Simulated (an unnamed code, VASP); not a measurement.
# Cross-check of CdF2 between VASP and the unnamed code

Aim: how closely do two programs agree when they are given the same cell, functional and k mesh?

Method: plane waves, with VASP 6.6.1 beside it; zone-centre phonons at LDA, in the unnamed code.

### 1. Starting point

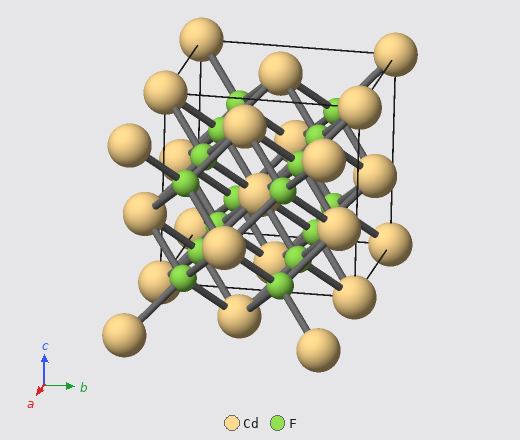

The starting structure, seen slightly off an axis (cadmium orange, fluorine green). 2×1×1 cells are drawn. This picture shows the conventional cell, with its axes. Some periodic images of atoms are drawn too.

### 2. The unnamed code: zone-centre phonons, LDA

The unnamed code runs on its default PAW (the set named soft_2) files.

Second derivatives magnify differences that forces hide, and they need a tight electronic threshold.

input.yaml reads:

```yaml
crystal:
  lattice:
    - [0.0, 2.6573146293, 2.6573146293]
    - [2.6573146293, 0.0, 2.6573146293]
    - [2.6573146293, 2.6573146293, 0.0]
  atoms:
    - { symbol: Cd, position: [0.0, 0.0, 0.0] }
    - { symbol: F, position: [0.75, 0.75, 0.75] }
    - { symbol: F, position: [0.25, 0.25, 0.25] }
hamiltonian:
  xc: lda
  pseudopotentials: { kind: paw }
kpoints:
  mp_grid: { grid: [14, 14, 14] }
scf:
  occupations: { method: fixed }
phonons:
  method: dfpt
  qpoints: [[0, 0, 0]]
  dielectric: true
  rigid_motions: translations
```

Launch:

```bash
$ dft run input.yaml --threads 4 --pin off --max-ram 9216MiB --backend cpu --events-out ev --progress --plain --runs-dir out
```

Numbers of over 12 decimals in the logs are rounded to 6 here.

Log:

```text
Engine: dft, aarch64-unknown-linux-gnu
Pseudopotentials: kind: paw
Pseudopotential: Cd, paw, valence charge 20, recommended cutoff 420 eV (normal), Cd.paw
Pseudopotential: F, paw, valence charge 7, recommended cutoff 420 eV (normal), F.paw
Functional definition: SPW92
  exchange = slater_x
  correlation = pw_c
Crystal: 3 atoms, lattice volume = 37.528 Å³
Basis set: ecut = 420 eV, 725 PW (Γ), exchange–correlation on 54×54×54 points (8 copies of the dense FFT grid, shifted against one another)
Bands: 21, of which v1, the nominal top of the filled ones, is band 17 counted from 1 (16 counted from 0)
Symmetry: 48 space group operations
k-points: 428 of 2744 (irreducible under 4 space group operations, time reversal used)
Non-local potential: Cd, projectors of the file, l = 0: 3, l = 1: 2, l = 2: 2, l = 3: 1
Non-local potential: F, projectors of the file, l = 0: 2, l = 1: 2, l = 2: 1
PAW form: soft (Blöchl's): semilocal exchange-correlation on the pseudo side does not see the compensation charge
PAW frozen core: Cd, regenerated for the run's functional, and the local potential with it (the file was generated under x = pbe(κ = 0.804, μ = 0.219515), c = pbe(β = 0.066725))
PAW frozen core: F, regenerated for the run's functional, and the local potential with it (the file was generated under x = pbe(κ = 0.804, μ = 0.219515), c = pbe(β = 0.066725))
PAW one-centre angular grid: Cd, 590 points (default); XC on 64 Gauss nodes
PAW one-centre angular grid: F, 110 points (default); XC on 64 Gauss nodes
Initial density: superposition of atomic densities (neutral atoms: chi_scale 0, normalization atom), corrected by the library's trained network
Initial wavefunctions: pseudopotential atomic-orbital guess
Functional: x = slater, c = lda
SCF iter   1: F=—  HF=-9706.394998 eV  |F-HF|=—  |Δ(HF+E_count)|=         —  Δρ=2.36e-2  dr2=1.48e-1  ethr=1.77e-3  ⟨swp⟩=4.1  Hψ=32164  notcnv=0  defer=676
preconditioner: auto → none  [insulator: Δε(μ)=2.682 eV  Ē_g=16.354 eV  n_scr=14 (ndim 8)  ℏωp=30.9 eV  f_vac=0.123  ε∞_Penn≈4.6]
SCF iter   2: F=—  HF=-9706.359050 eV  |F-HF|=—  |Δ(HF+E_count)|=   3.59e-2  Δρ=1.22e-2  dr2=2.74e-2  ethr=4.34e-4  ⟨swp⟩=2.0  Hψ=18837  notcnv=0  defer=851
SCF iter   3: F=—  HF=-9706.350412 eV  |F-HF|=—  |Δ(HF+E_count)|=   8.64e-3  Δρ=2.04e-3  dr2=7.34e-4  ethr=8.06e-5  ⟨swp⟩=2.0  Hψ=15368  notcnv=0  defer=851
SCF iter   4: F=—  HF=-9706.350182 eV  |F-HF|=—  |Δ(HF+E_count)|=   2.30e-4  Δρ=8.58e-4  dr2=8.74e-5  ethr=2.16e-6  ⟨swp⟩=1.7  Hψ=9943  notcnv=0  defer=762
SCF iter   5: F=—  HF=-9706.350144 eV  |F-HF|=—  |Δ(HF+E_count)|=   3.76e-5  Δρ=2.94e-5  dr2=1.58e-7  ethr=2.57e-7  ⟨swp⟩=2.0  Hψ=14552  notcnv=0  defer=3
SCF iter   6: F=—  HF=-9706.350134 eV  |F-HF|=—  |Δ(HF+E_count)|=   9.91e-6  Δρ=4.14e-6  dr2=3.27e-9  ethr=4.65e-10  ⟨swp⟩=2.2  Hψ=12589  notcnv=0
SCF iter   7: F=-9706.350134 eV  HF=-9706.350134 eV  |F-HF|=0.00e0  |Δ(HF+E_count)|=  2.69e-10  Δρ=2.09e-7  dr2=6.70e-12  ethr=1.00e-12  ⟨swp⟩=7.0  Hψ=47444  notcnv=0
SCF 1 converged in 7 iterations: F = -9706.350134 eV  dr2 = 6.70e-12
  greatest PAW one-centre occupation: 1.000 electrons in one spin orbital (limit 2), on the Cd atom at site 0 (counted from 0), in its partial waves of l = 0
NSCF: frozen V_eff on 2 k-points
DFPT response loops at Γ: preconditioner auto → none (the input reference at scf.mixing.eps_inf says where Resta's filter doesn't serve); β = 0.50; Broyden in place of MSR1
SCF converged after 7 iterations
Free energy (F): -9706.350134 eV
Harris-Foulkes:  -9706.350134 eV  (|F-HF|=0.00e0)
Internal energy: -9706.350134 eV  (E = F + TS)
E sigma→0 (E₀):  -9706.350134 eV
Fermi energy:    6.646379 eV
--- Per-component energies (eV) ---
  E_band       = -472.040045
  E_kinetic    = 915.989514
  E_local      = -4152.804968  (includes V_loc(G=0)·N_el)
  E_nonlocal   = 196.137824
  E_hartree    = 1835.531530
  E_xc         = -330.275751
  E_vxc        = -421.727495  (∫ρ·V_xc dr)
  E_paw        = -4325.692992  (= ΣΔE_a)
  E_vpaw       = -680.702040  (= ΣTr[D̂ρ^β])
  E_aug_tail   = 0.004091  (compensation charges beyond the density's cutoff)
  E_ewald      = -3846.232455
  E_core_change = 0.993072  (= ΣΔE_core)
  E_smearing   = -0.000000  (= −TS)
  E_closure    = 0.000000  (closes the sum)
  Σ components = -9706.350134   (vs F -9706.350134, Δ=0.00e0)
--- Band table (eV; the first three rows and the last of 428) ---
  k-point 0: bands = [... 13 lower, 5.5240, 6.2305, 6.2305, 6.2305, 9.6080, 19.1461, 19.1461, 19.1461]
  k-point 1: bands = [... 13 lower, 5.4936, 6.1960, 6.2271, 6.2271, 9.8212, 18.8683, 19.2302, 19.2302]
  k-point 2: bands = [... 13 lower, 5.3989, 6.0229, 6.2243, 6.2243, 10.3848, 18.2524, 19.4721, 19.4721]
  k-point 427: bands = [... 13 lower, 4.9533, 5.0169, 5.9574, 6.6255, 14.7427, 17.4256, 18.4594, 18.7962]
--- Phonons (Γ-DFPT): 2 representative perturbations + reference, on 428 of 2744 k-points (Σ response iterations 8) ---
  k mesh reduced under 4 symmetry operations, with k and −k counted as one. Each operation leaves every solved perturbation unchanged. A smaller set is not considered because the run solves the response to a homogeneous field
  ASR residual: 5.254e-5 → 0.000e0 eV/Å²; symmetrization residual: 8.662e-7 eV/Å²
  ASR residual per site (eV/Å²): 4.94e-5 5.25e-5 5.25e-5
  Γ frequencies (cm⁻¹): 0.00 0.00 0.00 230.25 230.25 230.25 313.06 313.06 313.06
  ε∞ (high-frequency dielectric tensor):
        2.936569    -0.000000    -0.000000
        0.000000     2.936569    -0.000000
        0.000000     0.000000     2.936569
  ε⁰ (static dielectric tensor: ions relaxed, cell fixed):
        8.210725     0.000000    -0.000000
        0.000000     8.210725    -0.000000
       -0.000000    -0.000000     8.210725
  ε⁰ − ε∞ (ionic part):
        5.274156     0.000000    -0.000000
        0.000000     5.274156    -0.000000
       -0.000000    -0.000000     5.274156
  softest optical mode at Γ: 230.25 cm⁻¹; the repairs (sum rule, projections) moved no ω² at Γ by more than (0.93 cm⁻¹)²
  Born effective charges Z* (e; rows j = field, columns β = displacement):
    site 0:
         2.46086   -0.00000   -0.00000
         0.00000    2.46086    0.00000
         0.00000   -0.00000    2.46086
    site 1:
        -1.23043    0.00000   -0.00000
        -0.00000   -1.23043   -0.00000
         0.00000    0.00000   -1.23043
    site 2:
        -1.23043    0.00000    0.00000
        -0.00000   -1.23043   -0.00000
         0.00000    0.00000   -1.23043
  Z* charge neutrality: 2.627e-5 e pre-enforcement
  k-mesh period / interband length: 52.6 Å / 1.40 Å = 37.53 at k = (0.0000, 0.0000, 0.0000), direct gap 3.377 eV — 14 or more, which is no proof of convergence
  optical modes at Γ without the LO–TO term, one row a degenerate level:
      ω (cm⁻¹)  modes    IR ((D/Å)²/amu)
        230.25      3            14.7594
        313.06      3             0.0000
  optical modes at Γ + LO–TO along q̂ = [1.0000, 0.0000, 0.0000]:
      ω (cm⁻¹)  modes    IR ((D/Å)²/amu)
        230.25      2             9.8396
        313.06      3             0.0000
        385.01      1             4.9198
  optical modes at Γ + LO–TO along q̂ = [0.0000, 1.0000, 0.0000]:
      ω (cm⁻¹)  modes    IR ((D/Å)²/amu)
        230.25      2             9.8396
        313.06      3             0.0000
        385.01      1             4.9198
  optical modes at Γ + LO–TO along q̂ = [0.0000, 0.0000, 1.0000]:
      ω (cm⁻¹)  modes    IR ((D/Å)²/amu)
        230.25      2             9.8396
        313.06      3             0.0000
        385.01      1             4.9198
--- Phonons (arbitrary-q DFPT): 1 explicit q-point ---
  q = [0, 0, 0] (of the zone-centre solve; hermiticity 3.12e-7, symmetrization 3.55e-10): -0.00 -0.00 -0.00 230.25 230.25 230.25 313.06 313.06 313.06
  sum rule: each row above includes the acoustic sum rule's correction from the zone centre's row sums; it moved no ω² by more than (0.87 cm⁻¹)²
```

Run time: 52 s. Hardware: 4 threads of Arm Neoverse V1, shared host; peak memory 1.3 GiB; 3.3 min of CPU time.

Reading the cycles: dr2 is the Hartree energy of the density residual (eV), the measure of convergence; HF is the Harris–Foulkes estimate of the energy, which meets the free energy F at convergence.

(Part 1 of 2 ends here.)

[Lines on the potential files, build, host, timing and source positions are cut from VASP's logs without a mark.]

[Logs are printed without paths, hosts, clocks, repeated set-up lines and the standing remarks that a program may print on its own settings, such as how far it seeks lower states.]

[Hosts, paths, dates, database ids (printed as entryN), source tags and the programs' standing remarks are cut or masked in the printed files.]
